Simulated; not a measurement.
# Run report: BaTiO3, single-point calculation

The run: single-point calculation of BaTiO3 (Pm-3m, 5 atoms in the cell). Method and program: DFT, PBE, plane waves, PAW, no spin polarisation.

The structure derives from an entry of the Crystallography Open Database.

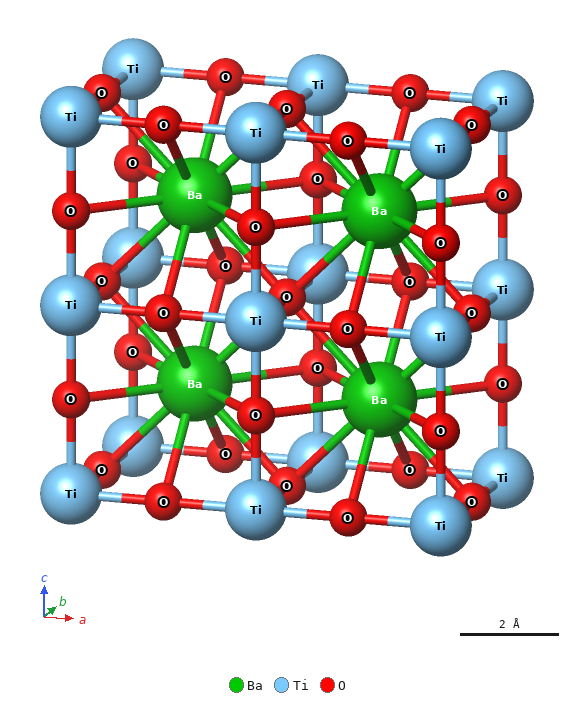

**Figure 1.** The structure as given in the input (ball-and-stick view of the cell of the calculation, repeated 2 × 1 × 2, seen slightly off an axis).

Input file
```yaml
crystal:
  lattice:
    - [4.006, 0.0, 0.0]
    - [0.0, 4.006, 0.0]
    - [0.0, 0.0, 4.006]
  atoms:
    - { symbol: Ba, position: [0.5, 0.5, 0.5] }
    - { symbol: Ti, position: [0.0, 0.0, 0.0] }
    - { symbol: O, position: [0.5, 0.0, 0.0] }
    - { symbol: O, position: [0.0, 0.5, 0.0] }
    - { symbol: O, position: [0.0, 0.0, 0.5] }
basis:
  ecutwfc: 240.0
kpoints:
  mp_grid: { grid: [4, 4, 4] }
hamiltonian:
  xc: pbe
scf:
  occupations: { method: gaussian, width: 0.1 }
output:
  forces: true
  stress: true
  eigenvalues: true
```

Machine: 1 thread of Intel Xeon (Granite Rapids), 192 GiB of memory available, shared host.

Launch command:
```bash
dft run input.yaml --threads 1 --pin off --max-ram 2560MiB --backend cpu --events-out ev --progress --plain --runs-dir out
```

Log
```
Warning: basis.ecutwfc = 240 eV is below the records' recommended 420 eV, and the density's cutoff is lower with it unless basis.ecutrho_ratio is high enough to keep the records' density cutoff: compare with a run at a higher cutoff
Engine: dft, x86_64-unknown-linux-gnu
Pseudopotentials: kind: paw
Pseudopotential: Ba, paw, valence charge 10, recommended cutoff 420 eV (normal), Ba.paw
Pseudopotential: Ti, paw, valence charge 12, recommended cutoff 420 eV (normal), Ti.paw
Pseudopotential: O, paw, valence charge 6, recommended cutoff 420 eV (normal), O.paw
Functional definition: PBE
  parameter kappa = 0.804
  parameter beta = 0.06672455060314922
  exchange = pbe_x(kappa = kappa, mu = beta*pi^2/3)
  correlation = pbe_c(beta = beta)
Crystal: 5 atoms, lattice volume = 64.288 Å³
Basis set: ecut = 240 eV, 515 PW (Γ), exchange–correlation on 48×48×48 points (8 copies of the dense FFT grid, shifted against one another)
Bands: 25, of which v1, the nominal top of the filled ones, is band 20 counted from 1 (19 counted from 0)
Symmetry: 48 space group operations
Space group: Pm-3m (ITA 221), of the structure as read, at distance tolerance 4.0e-5 Å
k-points: 10 of 64
Non-local potential: Ba, projectors of the file, l = 0: 3, l = 1: 2, l = 2: 2, l = 3: 2
Non-local potential: Ti, projectors of the file, l = 0: 3, l = 1: 2, l = 2: 3, l = 3: 1
Non-local potential: O, projectors of the file, l = 0: 2, l = 1: 2, l = 2: 1
PAW form: soft (Blöchl's): semilocal exchange-correlation on the pseudo side does not see the compensation charge
PAW one-centre angular grid: Ba, 194 points (default); XC on 64 Gauss nodes
PAW one-centre angular grid: Ti, 590 points (default); XC on 64 Gauss nodes
PAW one-centre angular grid: O, 110 points (default); XC on 64 Gauss nodes
Initial density: superposition of atomic densities (neutral atoms: chi_scale 0, normalization atom), corrected by the library's trained network
Initial wavefunctions: pseudopotential atomic-orbital guess
Functional: x = pbe(κ = 0.804, μ = 0.2195149727645171), c = pbe(β = 0.06672455060314922)
SCF iter   1: F=—  HF=-10151.393139 eV  |F-HF|=—  |Δ(HF+E_count)|=         —  Δρ=6.43e-2  dr2=9.44e-1  ethr=1.77e-3  ⟨swp⟩=5.3  Hψ=1165  notcnv=0
preconditioner: auto → Resta (q_TF=auto, 2.521 Å⁻¹)  ε∞=5.8  [insulator: Δε(μ)=1.736 eV  Ē_g=12.002 eV  σ=0.100 eV  W_gap=1.00  n_scr=18 (ndim 8)  ℏωp=26.2 eV  f_vac=0.000  D(μ)=0.00/eV (n_scr^D=0)  ε∞_Penn≈5.8]
SCF iter   2: F=—  HF=-10151.099010 eV  |F-HF|=—  |Δ(HF+E_count)|=   2.94e-1  Δρ=2.24e-2  dr2=6.34e-2  ethr=1.77e-3  ⟨swp⟩=2.0  Hψ=514  notcnv=0  defer=10
SCF iter   3: F=—  HF=-10151.112335 eV  |F-HF|=—  |Δ(HF+E_count)|=   1.33e-2  Δρ=6.97e-3  dr2=1.03e-2  ethr=1.59e-4  ⟨swp⟩=2.0  Hψ=429  notcnv=0  defer=10
SCF iter   4: F=—  HF=-10151.115135 eV  |F-HF|=—  |Δ(HF+E_count)|=   2.80e-3  Δρ=3.96e-4  dr2=3.70e-5  ethr=2.57e-5  ⟨swp⟩=2.0  Hψ=315  notcnv=0  defer=10
SCF iter   5: F=—  HF=-10151.111330 eV  |F-HF|=—  |Δ(HF+E_count)|=   3.80e-3  Δρ=4.45e-5  dr2=8.42e-7  ethr=9.26e-8  ⟨swp⟩=2.0  Hψ=430  notcnv=0  defer=10
SCF iter   6: F=-10151.111330 eV  HF=-10151.111330 eV  |F-HF|=2.90e-8  |Δ(HF+E_count)|=   3.18e-8  Δρ=8.93e-6  dr2=7.36e-8  ethr=2.50e-10  ⟨swp⟩=8.5  Hψ=1112  notcnv=0
SCF 1 converged in 6 iterations: F = -10151.111330 eV  dr2 = 7.36e-8
  greatest PAW one-centre occupation: 1.033 electrons in one spin orbital (limit 2), on the Ti atom at site 1 (counted from 0), in its partial waves of l = 1
```

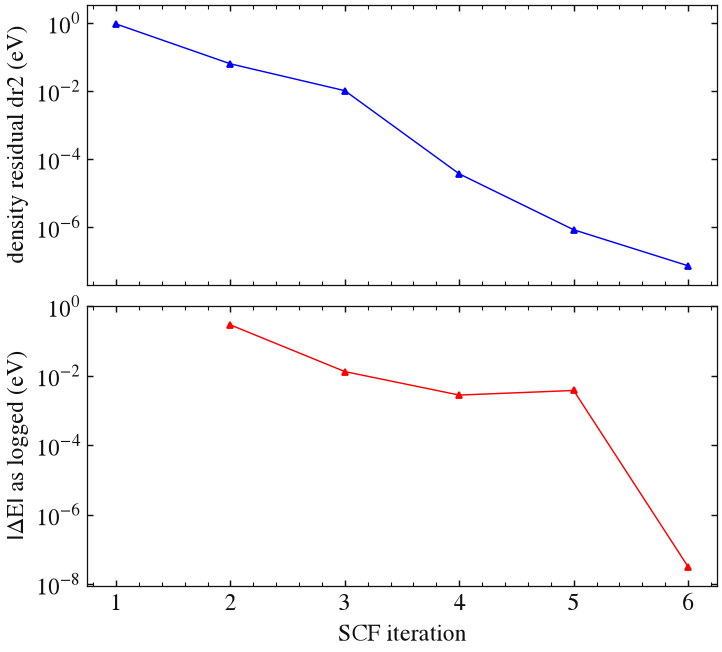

**Figure 2.** Convergence of the self-consistent field: density residual dr2 and size of the energy change against the SCF iteration. The residual falls at every step.

```
SCF converged after 6 iterations
Free energy (F): -10151.111330 eV
Harris-Foulkes:  -10151.111330 eV  (|F-HF|=2.90e-8)
Internal energy: -10151.111330 eV  (E = F + TS)
E sigma→0 (E₀):  -10151.111330 eV
Fermi energy:    11.111002 eV
--- Per-component energies (eV) ---
  E_band       = -148.242989
  E_kinetic    = 997.599795
  E_local      = -2081.633655  (includes V_loc(G=0)·N_el)
  E_nonlocal   = 178.975233
  E_hartree    = 808.846358
  E_xc         = -499.765178
  E_vxc        = -556.865140  (∫ρ·V_xc dr)
  E_paw        = -6736.768201  (= ΣΔE_a)
  E_vpaw       = -304.044927  (= ΣTr[D̂ρ^β])
  E_aug_tail   = 0.040521  (compensation charges beyond the density's cutoff)
  E_ewald      = -2818.406203
  E_smearing   = -0.000000  (= −TS)
  E_closure    = -0.000000  (closes the sum)
  Σ components = -10151.111330   (vs F -10151.111330, Δ=0.00e0)
--- Forces (eV/Å), atoms counted from 1 ---
  atom   1  Ba     0.00000000    -0.00000000     0.00000000
  atom   2  Ti    -0.00000000     0.00000000     0.00000000
  atom   3  O     -0.00000000    -0.00000000    -0.00000000
  atom   4  O      0.00000000     0.00000000    -0.00000000
  atom   5  O      0.00000000     0.00000000     0.00000000
  max |Σ_I F_I| component: 1.43e-29 eV/Å
--- Stress (GPa, compression-positive) ---
       -2.586478      -0.000000       0.000000
        0.000000      -2.586478       0.000000
        0.000000       0.000000      -2.586478
  P = ⅓ Tr σ = -2.5865 GPa (-25.865 kbar)
--- Band table (eV; the first three rows and the last of 10) ---
  k-point 0: bands = ["-46.9378", "-22.9071", "-22.9071", "-22.9071", "-14.3259", "-6.9856", "-6.3334", "-6.3334", "0.4669", "0.4669", "0.4669", "8.1754", "8.1754", "8.1754", "9.2695", "9.2695", "9.2695", "10.1539", "10.1539", "10.1539", "12.0932", "12.0932", "12.0932", "14.2890", "14.2890"]
  k-point 1: bands = ["-46.9406", "-22.9920", "-22.9576", "-22.9576", "-14.2732", "-7.0489", "-6.3266", "-6.2515", "0.5481", "0.5481", "0.6448", "7.1127", "7.8107", "7.8107", "8.7037", "8.7037", "8.7655", "9.0386", "9.7807", "9.7807", "12.0601", "13.0139", "13.0139", "14.1913", "15.3879"]
  k-point 2: bands = ["-46.9414", "-23.0713", "-22.9602", "-22.9602", "-14.2130", "-7.1911", "-6.3168", "-6.0706", "0.6410", "0.6410", "0.8232", "6.2358", "7.4834", "7.4834", "8.2799", "8.3159", "8.4571", "8.4571", "9.6458", "9.6458", "12.1426", "13.6919", "13.6919", "14.2166", "16.0099"]
  k-point 9: bands = ["-46.9404", "-23.0267", "-23.0267", "-23.0267", "-14.0670", "-6.1397", "-6.1397", "-6.1397", "-0.2566", "-0.2566", "-0.2566", "5.9630", "6.3502", "6.3502", "8.0558", "8.0558", "8.0558", "10.1209", "10.1209", "10.1209", "14.3733", "14.3733", "14.3733", "17.0441", "17.0441"]
```

Key numbers

```csv
quantity,value
outcome,converged
space group (tolerance 0.01 Å),Pm-3m (221)
electrons treated,40
free energy,−10151.1113 eV
Fermi energy,11.111 eV
gap on the k-point mesh,1.90 eV
pressure,−2.59 GPa
largest force (length of the vector),under 0.001 eV/Å
wall time,0.62 s
peak memory,0.36 GiB
```

Notes

These settings are looser than, or depart from, a standard set-up, so the numbers are not reference values for this system. The k-point mesh is coarse (a preliminary or cheap run), so energies and forces are approximate. The program warns: the cutoff is below the recommended one.
